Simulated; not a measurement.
Geometry relaxation of H$_{2}$

- system: H$_{2}$
- method: RKS PBE0-D4/def2-TZVP

Figures and captions count atoms from 1; the log counts them from 0 in places.

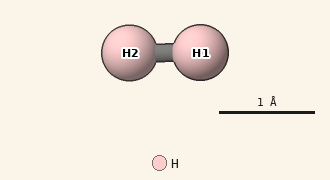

Fig. 1: The starting structure (ball-and-stick view, seen on its broad side; atoms are numbered from 1 in the order of the input).

The input
```yaml
crystal:
  periodic: [false, false, false]
  atoms:
    - {symbol: H, position_ang: [-0.974701, -1.543144, -2.889140]}
    - {symbol: H, position_ang: [-0.408491, -1.160780, -2.574528]}
basis:
  gaussian: {orbitals: def2-TZVP}
hamiltonian: {xc: pbe0, dispersion: d4}
relax: {f_tol: 0.005, max_steps: 200}
```

Launched with:
```bash
dft run in.yaml --threads 4 --pin off --events-out ev --progress --plain --max-ram 9574MiB
```

Log
```
Functional definition: PBE0
  name "PBE0"
  cite "Adamo & Barone, J. Chem. Phys. 110, 6158 (1999) doi:10.1063/1.478522"
  cite "Perdew, Burke & Ernzerhof, Phys. Rev. Lett. 77, 3865 (1996) doi:10.1103/PhysRevLett.77.3865"
  parent pbe
  parameter a = 0.25
  parameter kappa = 0.804
  parameter beta = 0.06672455060314922
  exchange = (1 - a)*pbe_x(kappa = kappa, mu = beta*pi^2/3) + a*exact_x
  correlation = pbe_c(beta = beta)
88 factors; their error is unknown
mean field evaluation 1: about -31.7054 eV, gradient 5.0e0 eV
mean field evaluation 2: about -31.7881 eV, gradient 7.2e-1 eV
mean field evaluation 4: about -31.7880 eV, gradient 5.9e-2 eV
mean field evaluation 8: about -31.7880 eV, gradient 1.7e-5 eV
mean field -31.78799482 eV, -1.1681872630 hartree, gradient 1.7e-5 eV, S^2 0.000000; 0 other end points of the search recorded, 0 dependent functions left out
the calculation of the forces begins
reference -31.78801073 eV, -1.1681878475 hartree; 1, 1 occupied and 11, 11 virtual orbitals, 88 factors
relax step   1: F+E_penalty+E_count = -31.78960362 eV  Δ(F+E_penalty+E_count) = +0.000e0 eV  max|allowed force component| = 1.617e-1 eV/Å  Δτ_max = 0.0000 Å  (15 SCF iters, accepted)
these checks for a lower state are left out or cut short: starts, cluster_reference, orbital_swaps, neighbouring_geometries, increment
88 factors; their error is unknown
mean field evaluation 16: about -31.7887 eV, gradient 8.2e-6 eV
mean field -31.78865261 eV, -1.1682114362 hartree, gradient 8.2e-6 eV, S^2 0.000000; 0 other end points of the search recorded, 0 dependent functions left out
the calculation of the forces begins
reference -31.78866847 eV, -1.1682120192 hartree; 1, 1 occupied and 11, 11 virtual orbitals, 88 factors
relax step   2: F+E_penalty+E_count = -31.79025918 eV  Δ(F+E_penalty+E_count) = -6.556e-4 eV  max|allowed force component| = 2.243e-3 eV/Å  Δτ_max = 0.0030 Å  (18 SCF iters, accepted)
88 factors; their error is unknown
mean field -31.78865261 eV, -1.1682114362 hartree, gradient 8.1e-6 eV, S^2 0.000000; 1 other end points of the search recorded, 0 dependent functions left out
the calculation of the forces begins
reference -31.78866847 eV, -1.1682120192 hartree; 1, 1 occupied and 11, 11 virtual orbitals, 88 factors
Total energy: -31.79027504 eV, -1.1682710594 hartree
Atom 0 at    -0.972449    -1.541624    -2.887889 Å, force     0.002243     0.001515     0.001246 eV/Å
Atom 1 at    -0.410743    -1.162300    -2.575779 Å, force    -0.002243    -0.001515    -0.001246 eV/Å
Dipole moment:     0.000000     0.000000     0.000000 e Å
```

Trajectory as extended XYZ (Å, eV, eV/Å), 2 frames, from step=1 to step=2
```
2
Properties=species:S:1:pos:R:3:forces:R:3 step=1 energy=-31.78960
H    -0.9747   -1.5431   -2.8891    0.1617   0.1092   0.0899
H    -0.4085   -1.1608   -2.5745   -0.1617  -0.1092  -0.0899
2
Properties=species:S:1:pos:R:3:forces:R:3 step=2 energy=-31.79026
H    -0.9724   -1.5416   -2.8879    0.0022   0.0015   0.0012
H    -0.4107   -1.1623   -2.5758   -0.0022  -0.0015  -0.0012
```

Key numbers

| quantity | value |
| --- | --- |
| outcome | converged |
| total energy | −31.7903 eV |
| mean-field energy | −31.7887 eV |
| dispersion energy | −0.0016 eV |
| SCF solution under orbital rotations | stable |
| largest force (length of the vector) at the end | 0.003 eV/Å |
| dipole moment | 0.00 D |
| hardware | 4 threads of Arm Neoverse V2, 23 GiB of memory available, shared host |
| peak memory | 0.46 GiB |

Time and hardware: the PBE0-D4/def2-TZVP relaxation behind this (2 atoms in its input) took 0.1 s (wall time) on 4 threads of Arm Neoverse V2. The machine was shared with other jobs. The program was a development build.
